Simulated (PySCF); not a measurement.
**RbCl: basis, grid and Hamiltonian**

Aim: see how much the energy and properties of RbCl depend on the numerical set-up.

The runs use PySCF 2.14.0; each script names its method and basis.

4 further runs of the same task are left out: 1 for a known fault of the program, 3 that didn't finish.

## Step 1: The system as given

RbCl: 2 atoms, charge 0, spin multiplicity 1.

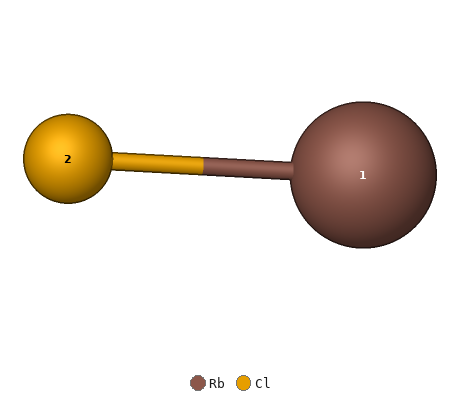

As it starts; rubidium brown, chlorine amber; atoms are numbered from 1 in the order of the file.

## Step 2: The run that the others are compared with

Input file input.py:

```python
from pyscf import gto, dft

mol = gto.M(
    atom='Rb 0 0 0; Cl 0 0 3.241',
    basis='sbkjc',
    ecp={'Rb': 'sbkjc', 'Cl': 'sbkjc'},
    charge=0,
    spin=0,
    verbose=4,
)
mf = dft.UKS(mol, xc='m062x')
mf.kernel()
mf.stability(internal=True, external=True)
mf.dip_moment()
print('orbital energies (hartree):', [e[max(0, n-3):n+3].round(4) for e, n in zip(mf.mo_energy, mol.nelec)])
```

On the command line:

```
> python input.py
```

The log of this run is left out.

Base result: E(SCF) = -15.108759 Eh, 7 cycles, μ = 14.69 D, internal stable; real -> complex stable; UHF/UKS -> GHF/GKS stable.

The bond length is a typed value, not an optimised one.

## Step 3: Integration grid (20, 50)

Edit 1 changes integration grid: default → (20, 50).

input.py, as its differences from that of step 2:

```diff
@@ -11,2 +11,3 @@
 mf = dft.UKS(mol, xc='m062x')
+mf.grids.atom_grid = (20, 50)
 mf.kernel()
```

On the command line:

```
> python input.py
```

What it wrote:

```text
PySCF version 2.14.0

[INPUT] verbose = 4
[INPUT] num. atoms = 2
[INPUT] num. electrons = 8
[INPUT] charge = 0
[INPUT] spin (= nelec alpha-beta = 2S) = 0
[INPUT] symmetry False subgroup None
[INPUT] Mole.unit = angstrom
[INPUT] Symbol           X                Y                Z      unit          X                Y                Z       unit  Magmom
[INPUT]  1 Rb     0.000000000000   0.000000000000   0.000000000000 AA    0.000000000000   0.000000000000   0.000000000000 Bohr   0.0
[INPUT]  2 Cl     0.000000000000   0.000000000000   3.241000000000 AA    0.000000000000   0.000000000000   6.124602369715 Bohr   0.0

nuclear repulsion = 1.14293134107991
number of shells = 8
number of NR pGTOs = 32
number of NR cGTOs = 16
basis = sbkjc
ecp = {'Rb': 'sbkjc', 'Cl': 'sbkjc'}

******** <class 'pyscf.dft.uks.UKS'> ********
method = UKS
initial guess = minao
damping factor = 0
level_shift factor = 0
DIIS = <class 'pyscf.scf.diis.CDIIS'>
diis_start_cycle = 1
diis_space = 8
diis_damp = 0
SCF conv_tol = 1e-09
SCF conv_tol_grad = None
SCF max_cycles = 50
direct_scf = True
direct_scf_tol = 1e-13
number electrons alpha = 4  beta = 4
XC library pyscf.dft.libxc version 7.0.0
    S. Lehtola, C. Steigemann, M. J.T. Oliveira, and M. A.L. Marques.,  SoftwareX 7, 1–5 (2018)
XC functionals = m062x
    Y. Zhao and D. G. Truhlar.,  Theor. Chem. Acc. 120, 215 (2008)
    Y. Zhao and D. G. Truhlar.,  Theor. Chem. Acc. 120, 215 (2008)
radial grids:
    Treutler-Ahlrichs [JCP 102, 346 (1995); DOI:10.1063/1.469408] (M4) radial grids

becke partition: Becke, JCP 88, 2547 (1988); DOI:10.1063/1.454033
pruning grids: <function nwchem_prune>
grids dens level: 3
symmetrized grids: False
atomic radii adjust function: <function treutler_atomic_radii_adjust>
User specified grid scheme (20, 50)
small_rho_cutoff = 0
Set gradient conv threshold to 3.16228e-05
tot grids = 2504
init E= -14.3064794556179
[... the frontier-level lines of each cycle are left out ...]
cycle= 1 E= -15.0831962690035  delta_E= -0.777  |g|= 0.179  |ddm|= 1.97
cycle= 2 E= -15.0997837075091  delta_E= -0.0166  |g|= 0.105  |ddm|= 0.412
cycle= 3 E= -15.1079925611515  delta_E= -0.00821  |g|= 0.00207  |ddm|= 0.146
cycle= 4 E= -15.1080094713129  delta_E= -1.69e-05  |g|= 0.000679  |ddm|= 0.0125
cycle= 5 E= -15.1080102102367  delta_E= -7.39e-07  |g|= 2.66e-05  |ddm|= 0.00249
cycle= 6 E= -15.1080102136738  delta_E= -3.44e-09  |g|= 4.59e-06  |ddm|= 0.000133
cycle= 7 E= -15.1080102137924  delta_E= -1.19e-10  |g|= 6.62e-07  |ddm|= 2.6e-05
Extra cycle  E= -15.1080102137939  delta_E= -1.58e-12  |g|= 2.3e-07  |ddm|= 3.39e-06
converged SCF energy = -15.1080102137939  <S^2> = 3.1086245e-15  2S+1 = 1
uhf_internal: lowest eigs of H = [0.2367375  0.23823618 0.26143658]
<class 'pyscf.dft.uks.UKS'> wavefunction is stable in the internal stability analysis
uhf_real2complex: lowest eigs of H = [0.11577272 0.11577341 0.12522301]
<class 'pyscf.dft.uks.UKS'> wavefunction is stable in the real -> complex stability analysis
uhf_external: lowest eigs of H = [0.10858367 0.11328815 0.11576161]
<class 'pyscf.dft.uks.UKS'> wavefunction is stable in the UHF/UKS -> GHF/GKS stability analysis
Dipole moment(X, Y, Z, Debye): -0.00000, -0.00000, -14.67384
orbital energies (hartree): [array([-0.2287, -0.2204, -0.2204, -0.0456, -0.0022, -0.0022]), array([-0.2287, -0.2204, -0.2204, -0.0456, -0.0022, -0.0022])]
```

Run time: 1.1 s. Hardware: 1 thread, shared host.

The integration grid ((20, 50)) was meant as a poor choice; here it moves the energy by under 1 mEh. Result: E(SCF) = -15.108010 Eh (+0.0204 eV from the base), 7 cycles, μ = 14.67 D, internal stable; real -> complex stable; UHF/UKS -> GHF/GKS stable.

## Step 4: Cartesian functions on

Edit 2 changes Cartesian functions: off → on.

input.py, as its differences from that of step 2:

```diff
@@ -8,2 +8,3 @@
     spin=0,
+    cart=True,
     verbose=4,
```

On the command line:

```
> python input.py
```

What it wrote:

```text
[... 9 set-up lines left out, the same as in an earlier log ...]
[INPUT] Cartesian GTO integrals (6d 10f)
[... 41 set-up lines left out, the same as in an earlier log ...]
tot grids = 40792
init E= -14.3212173145387
[... the frontier-level lines of each cycle are left out ...]
cycle= 1 E= -15.0992143536608  delta_E= -0.778  |g|= 0.0869  |ddm|= 1.82
cycle= 2 E= -15.1073476709915  delta_E= -0.00813  |g|= 0.0393  |ddm|= 0.229
cycle= 3 E= -15.1086185543602  delta_E= -0.00127  |g|= 0.00996  |ddm|= 0.0723
cycle= 4 E= -15.1087551283373  delta_E= -0.000137  |g|= 0.000774  |ddm|= 0.0232
cycle= 5 E= -15.1087593140229  delta_E= -4.19e-06  |g|= 0.000168  |ddm|= 0.00462
cycle= 6 E= -15.1087594126348  delta_E= -9.86e-08  |g|= 1e-05  |ddm|= 0.000757
cycle= 7 E= -15.1087594130549  delta_E= -4.2e-10  |g|= 1.25e-06  |ddm|= 5.46e-05
Extra cycle  E= -15.1087594130611  delta_E= -6.19e-12  |g|= 3.47e-07  |ddm|= 6.6e-06
converged SCF energy = -15.1087594130611  <S^2> = 5.3290705e-15  2S+1 = 1
uhf_internal: lowest eigs of H = [0.2388707  0.24187198 0.25191535]
<class 'pyscf.dft.uks.UKS'> wavefunction is stable in the internal stability analysis
uhf_real2complex: lowest eigs of H = [0.11592952 0.11594495 0.1269877 ]
<class 'pyscf.dft.uks.UKS'> wavefunction is stable in the real -> complex stability analysis
uhf_external: lowest eigs of H = [0.11448566 0.11564238 0.11592981]
<class 'pyscf.dft.uks.UKS'> wavefunction is stable in the UHF/UKS -> GHF/GKS stability analysis
Dipole moment(X, Y, Z, Debye): -0.00000, -0.00000, -14.69139
orbital energies (hartree): [array([-0.2304, -0.2203, -0.2203, -0.0454, -0.0021, -0.0021]), array([-0.2304, -0.2203, -0.2203, -0.0454, -0.0021, -0.0021])]
```

It took 5.2 s on 1 thread, shared host.

This run: E(SCF) = -15.108759 Eh (no change), 7 cycles, μ = 14.69 D, internal stable; real -> complex stable; UHF/UKS -> GHF/GKS stable.

## Step 5: Def2-svp

Edit 3 changes basis set: sbkjc → def2-svp. The core potential changes with it: totals don't compare.

input.py, as its differences from that of step 2:

```diff
@@ -4,4 +4,4 @@
     atom='Rb 0 0 0; Cl 0 0 3.241',
-    basis='sbkjc',
-    ecp={'Rb': 'sbkjc', 'Cl': 'sbkjc'},
+    basis='def2-svp',
+    ecp={'Rb': 'def2-svp'},
     charge=0,
```

On the command line:

```
> python input.py
```

What it wrote:

```text
[... 4 set-up lines left out, the same as in an earlier log ...]
[INPUT] num. electrons = 26
[... 8 set-up lines left out, the same as in an earlier log ...]
nuclear repulsion = 24.9812135978895
number of shells = 18
number of NR pGTOs = 71
number of NR cGTOs = 42
basis = def2-svp
ecp = {'Rb': 'def2-svp'}
[... 15 set-up lines left out, the same as in an earlier log ...]
number electrons alpha = 13  beta = 13
[... 16 set-up lines left out, the same as in an earlier log ...]
init E= -481.036009105286
[... the frontier-level lines of each cycle are left out ...]
cycle= 1 E= -484.084148115985  delta_E= -3.05  |g|= 0.303  |ddm|= 1.02
cycle= 2 E= -484.101054916717  delta_E= -0.0169  |g|= 0.257  |ddm|= 0.943
cycle= 3 E= -484.142784097626  delta_E= -0.0417  |g|= 0.0282  |ddm|= 0.478
cycle= 4 E= -484.143267373221  delta_E= -0.000483  |g|= 0.00389  |ddm|= 0.0478
cycle= 5 E= -484.143279780378  delta_E= -1.24e-05  |g|= 0.000837  |ddm|= 0.00667
cycle= 6 E= -484.143280452832  delta_E= -6.72e-07  |g|= 0.000193  |ddm|= 0.00191
cycle= 7 E= -484.143280494021  delta_E= -4.12e-08  |g|= 2.31e-05  |ddm|= 0.000525
cycle= 8 E= -484.143280495462  delta_E= -1.44e-09  |g|= 6.59e-06  |ddm|= 0.000117
cycle= 9 E= -484.143280495576  delta_E= -1.14e-10  |g|= 1.55e-06  |ddm|= 3.42e-05
Extra cycle  E= -484.143280495581  delta_E= -5.23e-12  |g|= 6.45e-07  |ddm|= 5.9e-06
converged SCF energy = -484.143280495581  <S^2> = 1.1700863e-11  2S+1 = 1
uhf_internal: lowest eigs of H = [0.23555452 0.23560869 0.24407451]
<class 'pyscf.dft.uks.UKS'> wavefunction is stable in the internal stability analysis
uhf_real2complex: lowest eigs of H = [0.11130318 0.11130383 0.12182597]
<class 'pyscf.dft.uks.UKS'> wavefunction is stable in the real -> complex stability analysis
uhf_external: lowest eigs of H = [0.11149227 0.11212851 0.11620709]
<class 'pyscf.dft.uks.UKS'> wavefunction is stable in the UHF/UKS -> GHF/GKS stability analysis
Dipole moment(X, Y, Z, Debye):  0.00000, -0.00000, -12.42118
orbital energies (hartree): [array([-0.2391, -0.2297, -0.2297, -0.0573, -0.0171, -0.0171]), array([-0.2391, -0.2297, -0.2297, -0.0573, -0.0171, -0.0171])]
```

Run time: 36 s. Hardware: 1 thread, shared host.

Outcome: E(SCF) = -484.143280 Eh, 9 cycles, μ = 12.42 D, internal stable; real -> complex stable; UHF/UKS -> GHF/GKS stable.

## Step 6: Integration grid 4

Edit 4 changes integration grid: default → 4.

input.py, as its differences from that of step 2:

```diff
@@ -11,2 +11,3 @@
 mf = dft.UKS(mol, xc='m062x')
+mf.grids.level = 4
 mf.kernel()
```

On the command line:

```
> python input.py
```

What it wrote:

```text
[... 45 set-up lines left out, the same as in an earlier log ...]
grids dens level: 4
[... 4 set-up lines left out, the same as in an earlier log ...]
tot grids = 60824
init E= -14.3210118757241
[... the frontier-level lines of each cycle are left out ...]
cycle= 1 E= -15.0981393732764  delta_E= -0.777  |g|= 0.0883  |ddm|=  1.8
cycle= 2 E= -15.1075629002915  delta_E= -0.00942  |g|= 0.0334  |ddm|= 0.235
cycle= 3 E= -15.1085592168174  delta_E= -0.000996  |g|= 0.0124  |ddm|= 0.0717
cycle= 4 E= -15.1087326658362  delta_E= -0.000173  |g|= 0.000898  |ddm|= 0.0238
cycle= 5 E= -15.1087381594589  delta_E= -5.49e-06  |g|= 0.000187  |ddm|= 0.00528
cycle= 6 E= -15.1087382824015  delta_E= -1.23e-07  |g|= 1.12e-05  |ddm|= 0.000846
cycle= 7 E= -15.1087382829372  delta_E= -5.36e-10  |g|= 1.48e-06  |ddm|= 6.21e-05
Extra cycle  E= -15.1087382829459  delta_E= -8.73e-12  |g|= 4.1e-07  |ddm|= 7.95e-06
converged SCF energy = -15.1087382829459  <S^2> = 2.6645353e-15  2S+1 = 1
uhf_internal: lowest eigs of H = [0.23868016 0.24161215 0.25221672]
<class 'pyscf.dft.uks.UKS'> wavefunction is stable in the internal stability analysis
uhf_real2complex: lowest eigs of H = [0.11584208 0.11584405 0.12695551]
<class 'pyscf.dft.uks.UKS'> wavefunction is stable in the real -> complex stability analysis
uhf_external: lowest eigs of H = [0.11441615 0.11553957 0.11583012]
<class 'pyscf.dft.uks.UKS'> wavefunction is stable in the UHF/UKS -> GHF/GKS stability analysis
Dipole moment(X, Y, Z, Debye): -0.00000, -0.00000, -14.69087
orbital energies (hartree): [array([-0.2303, -0.2203, -0.2203, -0.0454, -0.0021, -0.0021]), array([-0.2303, -0.2203, -0.2203, -0.0454, -0.0021, -0.0021])]
```

Wall time 13 s (1 thread, shared host).

Outcome: E(SCF) = -15.108738 Eh (+0.0006 eV from the base), 7 cycles, μ = 14.69 D, internal stable; real -> complex stable; UHF/UKS -> GHF/GKS stable.

## Step 7: Integration grid 0

Edit 5 changes integration grid: default → 0.

input.py, as its differences from that of step 2:

```diff
@@ -11,2 +11,3 @@
 mf = dft.UKS(mol, xc='m062x')
+mf.grids.level = 0
 mf.kernel()
```

On the command line:

```
> python input.py
```

What it wrote:

```text
[... 45 set-up lines left out, the same as in an earlier log ...]
grids dens level: 0
[... 4 set-up lines left out, the same as in an earlier log ...]
tot grids = 4432
init E= -14.3064820485624
[... the frontier-level lines of each cycle are left out ...]
cycle= 1 E= -15.0901315834148  delta_E= -0.784  |g|= 0.144  |ddm|= 1.93
cycle= 2 E= -15.1010353038444  delta_E= -0.0109  |g|= 0.0902  |ddm|= 0.338
cycle= 3 E= -15.1070835603579  delta_E= -0.00605  |g|= 0.00245  |ddm|= 0.125
cycle= 4 E= -15.1071102600563  delta_E= -2.67e-05  |g|= 0.000467  |ddm|= 0.0137
cycle= 5 E= -15.1071111544042  delta_E= -8.94e-07  |g|= 7.85e-05  |ddm|= 0.00212
cycle= 6 E= -15.1071111773131  delta_E= -2.29e-08  |g|= 5.51e-06  |ddm|= 0.000355
cycle= 7 E= -15.1071111774514  delta_E= -1.38e-10  |g|= 7.08e-07  |ddm|= 2.68e-05
Extra cycle  E= -15.1071111774533  delta_E= -1.96e-12  |g|= 2.18e-07  |ddm|= 3.2e-06
converged SCF energy = -15.1071111774533  <S^2> = 1.3322676e-15  2S+1 = 1
uhf_internal: lowest eigs of H = [0.23853091 0.23860357 0.2416837 ]
<class 'pyscf.dft.uks.UKS'> wavefunction is stable in the internal stability analysis
uhf_real2complex: lowest eigs of H = [0.11576637 0.11579751 0.12692533]
<class 'pyscf.dft.uks.UKS'> wavefunction is stable in the real -> complex stability analysis
uhf_external: lowest eigs of H = [0.11491077 0.1154141  0.11543207]
<class 'pyscf.dft.uks.UKS'> wavefunction is stable in the UHF/UKS -> GHF/GKS stability analysis
Dipole moment(X, Y, Z, Debye):  0.00000, -0.00000, -14.69077
orbital energies (hartree): [array([-0.2301, -0.22  , -0.22  , -0.0452, -0.0022, -0.0022]), array([-0.2301, -0.22  , -0.22  , -0.0452, -0.0022, -0.0022])]
```

It took 2.7 s on 1 thread, shared host.

The integration grid (0) was meant as a poor choice, so the numbers below may not describe RbCl as the base run means it. This run: E(SCF) = -15.107111 Eh (+0.0449 eV from the base), 7 cycles, μ = 14.69 D, internal stable; real -> complex stable; UHF/UKS -> GHF/GKS stable.

## Step 8: Comparison

```csv
run,E(SCF) (hartree),from base (eV),cycles,gap (eV),SCF dipole (D),functions,after the SCF
base,-15.108759,0,7,4.76,14.69,16,stable
"integration grid (20, 50)",-15.108010,+0.0204,7,4.76,14.67,16,stable
Cartesian functions on,-15.108759,0.0000,7,4.76,14.69,16,stable
def2-svp,-484.143280,not comparable,9,4.69,12.42,42,stable
integration grid 4,-15.108738,+0.0006,7,4.76,14.69,16,stable
integration grid 0 (poor choice),-15.107111,+0.0449,7,4.76,14.69,16,stable
```

Wall time on 1 thread, shared host, start-up included: base 5.2 s; integration grid (20, 50) 1.1 s; Cartesian functions on 5.2 s; def2-svp 36 s; integration grid 4 13 s; integration grid 0 (poor choice) 2.7 s.

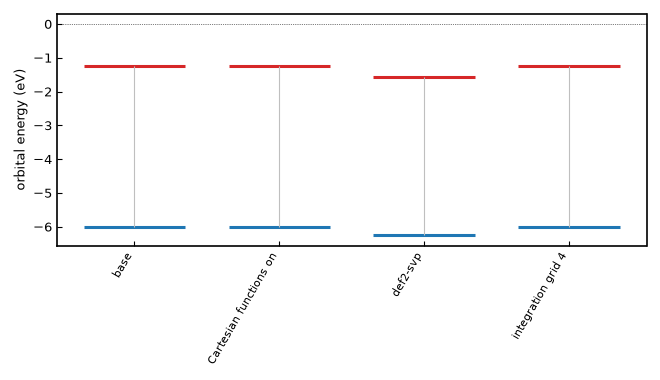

Frontier levels by run: filled blue, empty red. Unsound runs are left out.

The SCF energy stays the same, to the digits that matter, with Cartesian functions on. The basis has no d shells, so the Cartesian switch can't act. Of the runs whose energies can be compared, “integration grid 0” moves the SCF energy most (+0.045 eV). The dearest run is “def2-svp”, at 36 s against 5.2 s. Rows marked «poor choice» come from settings spoiled on purpose.
